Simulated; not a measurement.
# In2O3: scans of the energy surface, part 2 of 3

The task, for In2O3: disturb the structure and relax it again and break the symmetry and see whether a relaxation comes back.

DFT r2SCAN, scalar-relativistic, plane waves, PAW. The steps go on from the part before.

## 5. Relaxation of the disturbed structure

The input, input.yaml:

```yaml
crystal:
  lattice:
    - [2.7539365895, 1.5899860313, 4.8534198776]
    - [-2.7539365895, 1.5899860313, 4.8534198776]
    - [0.0, -3.1799720626, 4.8534198776]
  atoms:
    - { symbol: In, position: [0.3647660858, 0.3626136741, 0.32015771] }
    - { symbol: In, position: [0.1506252732, 0.1484728615, 0.1060168974] }
    - { symbol: In, position: [0.6506252732, 0.6484728615, 0.6060168974] }
    - { symbol: In, position: [0.8647660858, 0.8626136741, 0.82015771] }
    - { symbol: O, position: [0.5414435871, 0.949730448, 0.2746084642] }
    - { symbol: O, position: [0.244869547, 0.5428785282, 0.9780344241] }
    - { symbol: O, position: [0.9482955069, 0.2463044881, 0.5711825043] }
    - { symbol: O, position: [0.4482955069, 0.0428785282, 0.7746084642] }
    - { symbol: O, position: [0.744869547, 0.449730448, 0.0711825043] }
    - { symbol: O, position: [0.0414435871, 0.7463044881, 0.4780344241] }
basis:
  ecutwfc: 500
kpoints:
  mp_grid: { grid: [6, 6, 6] }
hamiltonian:
  xc: r2scan
scf:
  occupations: { method: gaussian, width: 0.05 }
output:
  forces: true
  stress: true
  eigenvalues: true
relax:
  adjacent_minimum: "off"
  f_tol: 0.01
  max_steps: 80
  cell: { stress_tol: 0.1 }
```

Launch:

```
> dft run input.yaml --threads 2 --pin off --max-ram 5120MiB --backend cpu --events-out ev --progress --plain --runs-dir out
```

The log of the run:

```text
Warning: RAYON_NUM_THREADS=2 ignored (pool sized by the plan → 2); use --threads N
Engine: dft, aarch64-unknown-linux-gnu
Pseudopotentials: kind: paw
Pseudopotential: In, paw, valence charge 13, recommended cutoff 500 eV (meta_gga), In.paw
Pseudopotential: O, paw, valence charge 6, recommended cutoff 500 eV (meta_gga), O.paw
Functional definition: r2SCAN
  parameter k0 = 0.174
  parameter k1 = 0.065
  parameter a1 = 4.9479
  exchange = r2scan_x(k0 = k0, k1 = k1, a1 = a1)
  correlation = r2scan_c
Crystal: 10 atoms, lattice volume = 127.511 Å³
Basis set: ecut = 500 eV, 3227 PW (Γ), exchange–correlation on 180×180×180 points (64 copies of the dense FFT grid, shifted against one another)
Bands: 54, of which v1, the nominal top of the filled ones, is band 44 counted from 1 (43 counted from 0)
Symmetry: 1 space group operations
Space group: P1 (ITA 1), of the structure as read, at distance tolerance 5.0e-5 Å
k-points: 112 of 216 (time reversal used)
Non-local potential: In, projectors of the file, l = 0: 2, l = 1: 2, l = 2: 2, l = 3: 2
Non-local potential: O, projectors of the file, l = 0: 2, l = 1: 2, l = 2: 1
PAW form: soft (Blöchl's): semilocal exchange-correlation on the pseudo side does not see the compensation charge
PAW frozen core: In, regenerated for the run's functional (the file was generated under x = pbe(κ = 0.804, μ = 0.2195149727645171), c = pbe(β = 0.06672455060314922))
PAW frozen core: O, regenerated for the run's functional (the file was generated under x = pbe(κ = 0.804, μ = 0.2195149727645171), c = pbe(β = 0.06672455060314922))
PAW one-centre angular grid: In, 590 points (default); XC on 289 of its mesh's 2783 points in the sphere
PAW one-centre angular grid: O, 302 points (default); XC on 160 Gauss nodes
Initial density: superposition of atomic densities (neutral atoms: chi_scale 0, normalization atom), corrected by the library's trained network
Initial wavefunctions: pseudopotential atomic-orbital guess
Functional: x = r2scan, c = r2scan; τ floored in thin density (d = 2e-4 eV/Å³)
SCF iter   1: F=—  HF=-25859.498715 eV  |F-HF|=—  |Δ(HF+E_count)|=         —  Δρ=1.18e-2  dr2=1.30e-1  dr2_τ=3.87e-1  ethr=1.77e-3  ⟨swp⟩=6.3  Hψ=25985  notcnv=0  defer=32
preconditioner: auto → Resta (q_TF=auto, 2.565 Å⁻¹)  ε∞=4.2  [insulator: Δε(μ)=1.819 eV  Ē_g=17.352 eV  σ=0.050 eV  W_gap=1.00  n_scr=32 (ndim 8)  ℏωp=30.8 eV  f_vac=0.020  D(μ)=0.00/eV (n_scr^D=0)  ε∞_Penn≈4.2]
SCF iter   2: F=—  HF=-25859.653936 eV  |F-HF|=—  |Δ(HF+E_count)|=   1.55e-1  Δρ=6.33e-3  dr2=3.01e-2  dr2_τ=2.11e-3  ethr=1.47e-4  ⟨swp⟩=2.3  Hψ=12565  notcnv=0  defer=582
SCF iter   3: F=—  HF=-25859.651456 eV  |F-HF|=—  |Δ(HF+E_count)|=   2.48e-3  Δρ=1.06e-3  dr2=7.97e-4  dr2_τ=1.30e-4  ethr=3.42e-5  ⟨swp⟩=3.0  Hψ=10167  notcnv=0  defer=582
SCF iter   4: F=—  HF=-25859.651702 eV  |F-HF|=—  |Δ(HF+E_count)|=   2.47e-4  Δρ=4.23e-4  dr2=1.86e-4  dr2_τ=2.84e-5  ethr=9.06e-7  ⟨swp⟩=2.0  Hψ=8262  notcnv=0  defer=582
SCF iter   5: F=—  HF=-25859.651684 eV  |F-HF|=—  |Δ(HF+E_count)|=   1.86e-5  Δρ=1.40e-4  dr2=1.81e-5  dr2_τ=2.79e-6  ethr=2.11e-7  ⟨swp⟩=2.0  Hψ=10166  notcnv=0  defer=582
SCF iter   6: F=—  HF=-25859.651775 eV  |F-HF|=—  |Δ(HF+E_count)|=   9.13e-5  Δρ=3.16e-5  dr2=9.35e-7  dr2_τ=9.71e-8  ethr=2.06e-8  ⟨swp⟩=2.0  Hψ=9168  notcnv=0  defer=582
SCF iter   7: F=—  HF=-25859.651776 eV  |F-HF|=—  |Δ(HF+E_count)|=   5.56e-7  Δρ=1.65e-5  dr2=2.78e-7  dr2_τ=4.03e-8  ethr=1.14e-10  ⟨swp⟩=11.4  Hψ=31799  notcnv=0
SCF iter   8: F=-25859.651776 eV  HF=-25859.651776 eV  |F-HF|=9.79e-9  |Δ(HF+E_count)|=   2.28e-8  Δρ=5.03e-6  dr2=2.65e-8  dr2_τ=4.05e-9  ethr=1.14e-10  ⟨swp⟩=5.0  Hψ=21214  notcnv=0
SCF 1 converged in 8 iterations: F = -25859.651776 eV  dr2 = 2.65e-8
relax step   1: F+E_penalty+E_count = -25859.65177551 eV  Δ(F+E_penalty+E_count) = +0.000e0 eV  max|allowed force component| = 3.308e0 eV/Å  Δτ_max = 0.0000 Å  P = +8.580 GPa  Ω = 127.511 Å³  (8 SCF iters, dr2 threshold 1.00e-7 eV, accepted)
Crystal: 10 atoms, lattice volume = 128.009 Å³
Basis set: ecut = 500 eV, 3265 PW (Γ), exchange–correlation on 180×180×180 points (64 copies of the dense FFT grid, shifted against one another)
Initial density: handed on by an earlier stage of this run
Initial wavefunctions: those handed on with the density
iter 1 solved again at ethr=2.08e-4 eV; its pass at ethr=3.10e-3 eV (dr2=1.83e-1 eV) is discarded
SCF iter   1: F=—  HF=-25860.649336 eV  |F-HF|=—  |Δ(HF+E_count)|=         —  Δρ=1.45e-2  dr2=1.85e-1  dr2_τ=1.23e0  ethr=2.08e-4  ⟨swp⟩=2.5  Hψ=30073  notcnv=0
preconditioner: auto → Resta (q_TF=auto, 2.563 Å⁻¹)  ε∞=4.2  [insulator: Δε(μ)=1.609 eV  Ē_g=17.184 eV  σ=0.050 eV  W_gap=1.00  n_scr=32 (ndim 8)  ℏωp=30.8 eV  f_vac=0.021  D(μ)=0.00/eV (n_scr^D=0)  ε∞_Penn≈4.2]
SCF iter   2: F=—  HF=-25860.826578 eV  |F-HF|=—  |Δ(HF+E_count)|=   1.77e-1  Δρ=4.73e-3  dr2=1.56e-2  dr2_τ=3.41e-3  ethr=2.08e-4  ⟨swp⟩=3.2  Hψ=13241  notcnv=0
SCF iter   3: F=—  HF=-25860.828826 eV  |F-HF|=—  |Δ(HF+E_count)|=   2.25e-3  Δρ=1.60e-3  dr2=2.03e-3  dr2_τ=2.37e-4  ethr=1.77e-5  ⟨swp⟩=2.0  Hψ=8288  notcnv=0
SCF iter   4: F=—  HF=-25860.830138 eV  |F-HF|=—  |Δ(HF+E_count)|=   1.31e-3  Δρ=6.56e-4  dr2=4.56e-4  dr2_τ=6.65e-5  ethr=2.30e-6  ⟨swp⟩=2.0  Hψ=10349  notcnv=0
SCF iter   5: F=—  HF=-25860.830246 eV  |F-HF|=—  |Δ(HF+E_count)|=   1.08e-4  Δρ=2.45e-4  dr2=7.75e-5  dr2_τ=8.92e-6  ethr=5.19e-7  ⟨swp⟩=2.0  Hψ=10503  notcnv=0
SCF iter   6: F=—  HF=-25860.830242 eV  |F-HF|=—  |Δ(HF+E_count)|=   4.31e-6  Δρ=7.78e-5  dr2=5.86e-6  dr2_τ=9.33e-7  ethr=8.80e-8  ⟨swp⟩=3.0  Hψ=10976  notcnv=0
SCF iter   7: F=-25860.830244 eV  HF=-25860.830244 eV  |F-HF|=9.07e-8  |Δ(HF+E_count)|=   1.89e-6  Δρ=2.58e-5  dr2=5.89e-7  dr2_τ=9.14e-8  ethr=1.14e-9  ⟨swp⟩=7.3  Hψ=28598  notcnv=0
SCF 2 converged in 7 iterations: F = -25860.830244 eV  dr2 = 5.89e-7
relax step   2: F+E_penalty+E_count = -25860.83024391 eV  Δ(F+E_penalty+E_count) = -1.178e0 eV  max|allowed force component| = 1.502e0 eV/Å  Δτ_max = 0.0711 Å  P = +2.062 GPa  Ω = 128.009 Å³  energy of the carried Pulay correction = -2.597e-4 eV  (7 SCF iters, dr2 threshold 1.00e-6 eV, accepted)
Crystal: 10 atoms, lattice volume = 127.147 Å³
iter 1 solved again at ethr=6.24e-4 eV; its pass at ethr=3.10e-3 eV (dr2=5.49e-1 eV) is discarded
SCF iter   1: F=—  HF=-25860.792637 eV  |F-HF|=—  |Δ(HF+E_count)|=         —  Δρ=2.63e-2  dr2=5.56e-1  dr2_τ=3.39e0  ethr=6.24e-4  ⟨swp⟩=2.0  Hψ=28632  notcnv=0
preconditioner: auto → Resta (q_TF=auto, 2.566 Å⁻¹)  ε∞=4.2  [insulator: Δε(μ)=1.656 eV  Ē_g=17.308 eV  σ=0.050 eV  W_gap=1.00  n_scr=32 (ndim 8)  ℏωp=30.9 eV  f_vac=0.022  D(μ)=0.00/eV (n_scr^D=0)  ε∞_Penn≈4.2]
SCF iter   2: F=—  HF=-25861.456614 eV  |F-HF|=—  |Δ(HF+E_count)|=   6.64e-1  Δρ=9.03e-3  dr2=5.29e-2  dr2_τ=9.14e-3  ethr=6.24e-4  ⟨swp⟩=3.3  Hψ=13252  notcnv=0
SCF iter   3: F=—  HF=-25861.464624 eV  |F-HF|=—  |Δ(HF+E_count)|=   8.01e-3  Δρ=2.77e-3  dr2=6.12e-3  dr2_τ=7.20e-4  ethr=6.02e-5  ⟨swp⟩=2.0  Hψ=11424  notcnv=0
SCF iter   4: F=—  HF=-25861.468303 eV  |F-HF|=—  |Δ(HF+E_count)|=   3.68e-3  Δρ=1.38e-3  dr2=2.13e-3  dr2_τ=3.19e-4  ethr=6.95e-6  ⟨swp⟩=2.0  Hψ=10856  notcnv=0
SCF iter   5: F=—  HF=-25861.468249 eV  |F-HF|=—  |Δ(HF+E_count)|=   5.44e-5  Δρ=3.67e-4  dr2=1.99e-4  dr2_τ=1.44e-5  ethr=2.42e-6  ⟨swp⟩=2.0  Hψ=8191  notcnv=0
SCF iter   6: F=—  HF=-25861.468342 eV  |F-HF|=—  |Δ(HF+E_count)|=   9.29e-5  Δρ=1.08e-4  dr2=1.29e-5  dr2_τ=1.92e-6  ethr=2.26e-7  ⟨swp⟩=2.0  Hψ=10307  notcnv=0
SCF iter   7: F=—  HF=-25861.468347 eV  |F-HF|=—  |Δ(HF+E_count)|=   5.55e-6  Δρ=5.84e-5  dr2=3.12e-6  dr2_τ=4.86e-7  ethr=1.47e-8  ⟨swp⟩=2.0  Hψ=10894  notcnv=0
SCF iter   8: F=-25861.468347 eV  HF=-25861.468347 eV  |F-HF|=7.67e-8  |Δ(HF+E_count)|=   1.29e-7  Δρ=1.60e-5  dr2=3.00e-7  dr2_τ=3.42e-8  ethr=1.14e-9  ⟨swp⟩=7.0  Hψ=24425  notcnv=0
SCF 3 converged in 8 iterations: F = -25861.468347 eV  dr2 = 3.00e-7
relax step   3: F+E_penalty+E_count = -25861.46834715 eV  Δ(F+E_penalty+E_count) = -6.381e-1 eV  max|allowed force component| = 2.725e-2 eV/Å  Δτ_max = 0.1304 Å  P = +0.561 GPa  Ω = 127.147 Å³  energy of the carried Pulay correction = +1.900e-4 eV  (8 SCF iters, dr2 threshold 1.00e-6 eV, accepted)
[... 11 lines left out ...]
relax step   4: F+E_penalty+E_count = -25861.46917528 eV  Δ(F+E_penalty+E_count) = -8.281e-4 eV  max|allowed force component| = 9.994e-3 eV/Å  Δτ_max = 0.0034 Å  P = -0.165 GPa  Ω = 127.640 Å³  energy of the carried Pulay correction = -6.742e-5 eV  (6 SCF iters, dr2 threshold 1.00e-6 eV, accepted)
[... 9 lines left out ...]
relax step   5: F+E_penalty+E_count = -25861.46931832 eV  Δ(F+E_penalty+E_count) = -1.430e-4 eV  max|allowed force component| = 2.233e-4 eV/Å  Δτ_max = 0.0008 Å  P = -0.001 GPa  Ω = 127.525 Å³  energy of the carried Pulay correction = -7.693e-6 eV  (5 SCF iters, dr2 threshold 9.63e-8 eV, accepted)
Initial wavefunctions: pseudopotential atomic-orbital guess (no wavefunctions were taken with the density)
iter 1 solved again at ethr=2.00e-8 eV; its pass at ethr=3.10e-3 eV (dr2=1.76e-5 eV) is discarded
SCF iter   1: F=—  HF=-25861.469242 eV  |F-HF|=—  |Δ(HF+E_count)|=         —  Δρ=4.77e-6  dr2=3.06e-8  dr2_τ=1.28e-9  ethr=2.00e-8  ⟨swp⟩=3.9  Hψ=42135  notcnv=0
preconditioner: auto → Resta (q_TF=auto, 2.565 Å⁻¹)  ε∞=4.2  [insulator: Δε(μ)=1.804 eV  Ē_g=17.301 eV  σ=0.050 eV  W_gap=1.00  n_scr=32 (ndim 8)  ℏωp=30.8 eV  f_vac=0.022  D(μ)=0.00/eV (n_scr^D=0)  ε∞_Penn≈4.2]
SCF iter   2: F=—  HF=-25861.469326 eV  |F-HF|=—  |Δ(HF+E_count)|=   8.38e-5  Δρ=2.27e-6  dr2=6.47e-9  dr2_τ=7.81e-10  ethr=3.48e-11  ⟨swp⟩=2.0  Hψ=10972  notcnv=0
SCF iter   3: F=—  HF=-25861.469326 eV  |F-HF|=—  |Δ(HF+E_count)|=   1.00e-9  Δρ=1.16e-6  dr2=1.93e-9  dr2_τ=1.34e-10  ethr=7.35e-12  ⟨swp⟩=1.7  Hψ=7567  notcnv=0
SCF iter   4: F=-25861.469326 eV  HF=-25861.469326 eV  |F-HF|=2.91e-11  |Δ(HF+E_count)|=  3.38e-10  Δρ=2.70e-7  dr2=7.80e-11  dr2_τ=1.34e-11  ethr=1.00e-12  ⟨swp⟩=3.8  Hψ=24845  notcnv=0
SCF 6 converged in 4 iterations: F = -25861.469326 eV  dr2 = 7.80e-11
relax step   6: F+E_penalty+E_count = -25861.46932599 eV  Δ(F+E_penalty+E_count) = -7.674e-6 eV  max|allowed force component| = 2.337e-4 eV/Å  Δτ_max = 0.0000 Å  P = -0.002 GPa  Ω = 127.525 Å³  stress off target by 3.59e-3 GPa  SCF on the basis re-selected at this cell (its energy is not comparable with the rows above)  (4 SCF iters)
basis re-selected at this cell: Δ(F+E_penalty+E_count) = -7.674e-6 eV, ΔP = -0.002 GPa vs the last step (what re-selecting the basis moved, of the pressure what is left beyond the Pulay correction that the steps carried, after the strain that the cell walked since its last selection, with what the two solves' SCF thresholds leave and, on support functions, any second-order correction that the steps lacked; it is no measure of the basis error at this ecutwfc). This SCF's stress stands 3.59e-3 GPa from its target on what of the cell is left free (relax.cell.stress_tol is 1.00e-1 GPa) and its largest allowed force component is 2.34e-4 eV/Å (relax.f_tol is 1.00e-2 eV/Å): within both
SCF converged after 4 iterations
Free energy (F): -25861.469326 eV
Harris-Foulkes:  -25861.469326 eV  (|F-HF|=2.91e-11)
Internal energy: -25861.469326 eV  (E = F + TS)
E sigma→0 (E₀):  -25861.469326 eV
Fermi energy:    9.335133 eV
--- Per-component energies (eV) ---
  E_band       = -32.355960
  E_kinetic    = 2039.782834
  E_local      = -5922.166305  (includes V_loc(G=0)·N_el)
  E_nonlocal   = 1775.154766
  E_hartree    = 2285.539467
  E_xc         = -1236.954289
  E_vxc        = -1049.785134  (∫ρ·V_xc dr)
  E_paw        = -17725.785643  (= ΣΔE_a)
  E_vpaw       = -1514.612994  (= ΣTr[D̂ρ^β])
  E_aug_tail   = 0.006074  (compensation charges beyond the density's cutoff)
  E_vtau       = 68.185930  (kinetic-family band-sum trace: ∫τ·v_τ [+ j·A + Jᵃ·Aᵃ] dr)
  E_ewald      = -7080.716768
  E_core_change = 3.670538  (= ΣΔE_core)
  E_smearing   = -0.000000  (= −TS)
  E_closure    = -0.000000  (closes the sum)
  Σ components = -25861.469326   (vs F -25861.469326, Δ=0.00e0)
--- Forces (eV/Å), atoms counted from 1 ---
  atom   1  In     0.00009863     0.00003684    -0.00005307
  atom   2  In     0.00017632     0.00009784    -0.00011512
  atom   3  In    -0.00023368     0.00003810    -0.00018954
  atom   4  In    -0.00001680     0.00000259     0.00012052
  atom   5  O      0.00001073    -0.00007654     0.00008379
  atom   6  O      0.00016184    -0.00021043     0.00006162
  atom   7  O     -0.00009086     0.00014675     0.00005414
  atom   8  O     -0.00003455    -0.00001300    -0.00004808
  atom   9  O      0.00001478     0.00014390     0.00003818
  atom  10  O     -0.00008637    -0.00016382     0.00004839
  max |Σ_I F_I| component: 2.23e-6 eV/Å
--- Stress (GPa, compression-positive) ---
       -0.002396       0.000092       0.000336
        0.000092      -0.000908       0.000119
        0.000336       0.000125      -0.003488
  P = ⅓ Tr σ = -0.0023 GPa (-0.023 kbar)
--- Band table (eV; the first three rows and the last of 112) ---
  k-point 0: bands = ["-10.0568", "-9.2005", "-9.2004", "-9.0042", "-9.0041", "-8.9257", "-4.2339", "-4.2339", "-4.0872", "-4.0872", "-4.0860", "-3.9549", "-3.9246", "-3.9246", "-3.8882", "-3.8882", "-3.8355", "-3.8354", "-3.7520", "-3.7234", "-3.7234", "-3.7200", "-3.4471", "-3.4470", "-2.7732", "-2.7731", "2.8864", "3.2551", "4.4432", "4.4432", "5.1561", "5.5590", "5.7832", "5.7832", "5.9664", "7.6954", "7.6955", "7.9515", "8.0378", "8.0379", "8.1736", "8.1737", "8.3995", "8.3995", "10.2353", "14.6167", "15.3952", "16.3522", "18.4458", "18.4459", "18.5488", "18.6875", "19.0955", "19.0956"]
  k-point 1: bands = ["-9.9839", "-9.1924", "-9.1864", "-9.0720", "-9.0197", "-8.9469", "-4.2166", "-4.2043", "-4.1100", "-4.0917", "-4.0617", "-3.9672", "-3.9163", "-3.9152", "-3.9048", "-3.8911", "-3.8489", "-3.8342", "-3.7468", "-3.7262", "-3.7209", "-3.6672", "-3.4708", "-3.4338", "-2.8829", "-2.8094", "3.0028", "3.2363", "4.1419", "4.8132", "4.9549", "5.6137", "5.9951", "6.1958", "6.4011", "6.9774", "7.5605", "7.5889", "7.9420", "7.9498", "8.1700", "8.2365", "8.2439", "8.3796", "11.0629", "14.9201", "15.2485", "16.0659", "17.4085", "17.9346", "18.7848", "18.8545", "19.5873", "19.6922"]
  k-point 2: bands = ["-9.7860", "-9.2616", "-9.1619", "-9.1451", "-9.0608", "-9.0044", "-4.1926", "-4.1560", "-4.1021", "-4.0795", "-4.0350", "-3.9868", "-3.9538", "-3.9350", "-3.8974", "-3.8921", "-3.8438", "-3.8169", "-3.7834", "-3.7274", "-3.7151", "-3.5730", "-3.4556", "-3.3928", "-3.1025", "-2.9394", "3.2438", "3.4756", "3.7162", "4.8541", "5.3644", "5.8376", "5.9504", "6.4114", "6.7885", "6.8999", "7.1779", "7.2694", "7.7870", "7.8273", "7.8380", "7.9048", "8.2947", "8.4318", "12.5093", "15.0015", "15.0822", "15.3553", "17.0006", "17.5499", "18.5188", "19.1989", "19.3516", "19.5077"]
  k-point 111: bands = ["-9.5242", "-9.5242", "-9.1043", "-9.1042", "-9.1042", "-9.1042", "-4.1340", "-4.1340", "-4.1165", "-4.1165", "-4.1165", "-4.1165", "-3.9509", "-3.9509", "-3.9509", "-3.9508", "-3.7369", "-3.7369", "-3.7369", "-3.7369", "-3.6365", "-3.6365", "-3.1962", "-3.1962", "-3.1962", "-3.1962", "3.5436", "3.5437", "4.8989", "4.8989", "5.5467", "5.5468", "5.5468", "5.5468", "6.4657", "6.4657", "7.3432", "7.3432", "7.3433", "7.3433", "8.2446", "8.2446", "8.2446", "8.2446", "13.3783", "13.3784", "16.3142", "16.3142", "17.4226", "17.4226", "18.9532", "18.9533", "18.9535", "18.9536"]
--- Relaxed structure (5 steps of the walk, 5 accepted, 1 SCFs on fresh bases) ---
  F+E_penalty+E_count = -25861.46932599 eV   max|allowed force component| = 2.337e-4 eV/Å   (the final SCF, on the basis selected at the relaxed cell)
  cell:  # Å, volume = 127.5254 Å³
    - [2.7538710055691165, 1.5899336825338868, 4.854237799133778]
    - [-2.7538920232110207, 1.5899311486123262, 4.8542505551191475]
    - [-1.2703261394928862e-5, -3.1798623336601084, 4.854243358947092]
  atoms:
    - { symbol: In, position: [0.3570446981587245, 0.35704695596110647, 0.3570497690797478] }
    - { symbol: In, position: [0.14295157404652267, 0.14295688914096438, 0.14295356550277014] }
    - { symbol: In, position: [0.6429581418149377, 0.6429507606042504, 0.6429523341316519] }
    - { symbol: In, position: [0.8570449032587505, 0.8570452437637973, 0.8570483519073433] }
    - { symbol: O, position: [0.5466057566824319, 0.9533944530702622, 0.24999940648615315] }
    - { symbol: O, position: [0.24999919899724898, 0.5466118580115641, 0.953386471214317] }
    - { symbol: O, position: [0.9533933561037828, 0.24999709753008614, 0.5466104657482282] }
    - { symbol: O, position: [0.45339493954755816, 0.04660587268580224, 0.750001227994316] }
    - { symbol: O, position: [0.7499982018254723, 0.4533910022145081, 0.04661080308503962] }
    - { symbol: O, position: [0.046609229564570254, 0.7499998668176584, 0.4533876048504334] }
```

It took 15 min on 2 threads of Arm Neoverse N1, shared host; peak memory 1.2 GiB.

Step by step:

```csv
step,E - E(step 1) (eV/cell),largest force component (eV/Å),pressure (GPa),volume (Å³)
1,0.0000,3.3082,8.58,127.51
2,-1.1785,1.5021,2.06,128.01
3,-1.8166,0.0272,0.56,127.15
4,-1.8174,0.0100,-0.16,127.64
5,-1.8175,0.0002,0.00,127.53
6,-1.8175,0.0002,0.00,127.53
```

Step 1 is the start. Step 6 repeats the geometry before it on a plane-wave basis chosen anew for that cell, so its energy need not be comparable with the rows above.

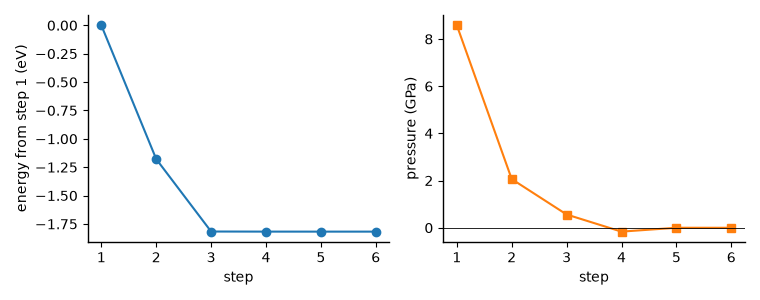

Energy and pressure along the relaxation.

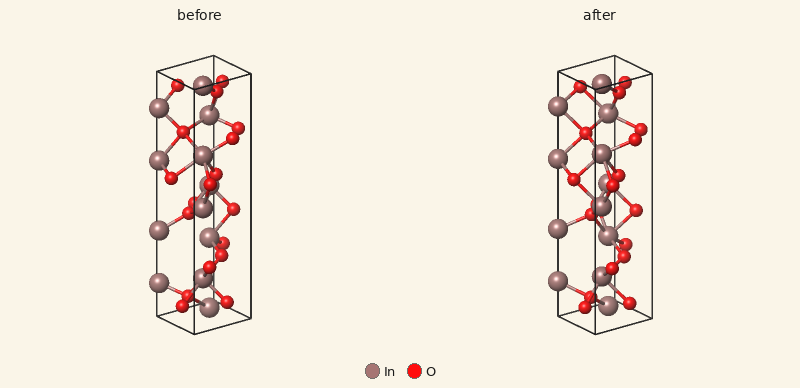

Before and after, at one scale.

|  | before | after | change |
| --- | --- | --- | --- |
| a (Å) | 5.802 | 5.803 | 0.0 % |
| b (Å) | 5.802 | 5.803 | 0.0 % |
| c (Å) | 5.802 | 5.803 | 0.0 % |
| volume (Å³/atom) | 12.75 | 12.75 | 0.0 % |
| shortest distance (Å) | 1.881 | 2.130 | +13.2 % |
| space group (0.01 Å) | P1 | R-3c | changed |

(Continued in part 3 of 3.)
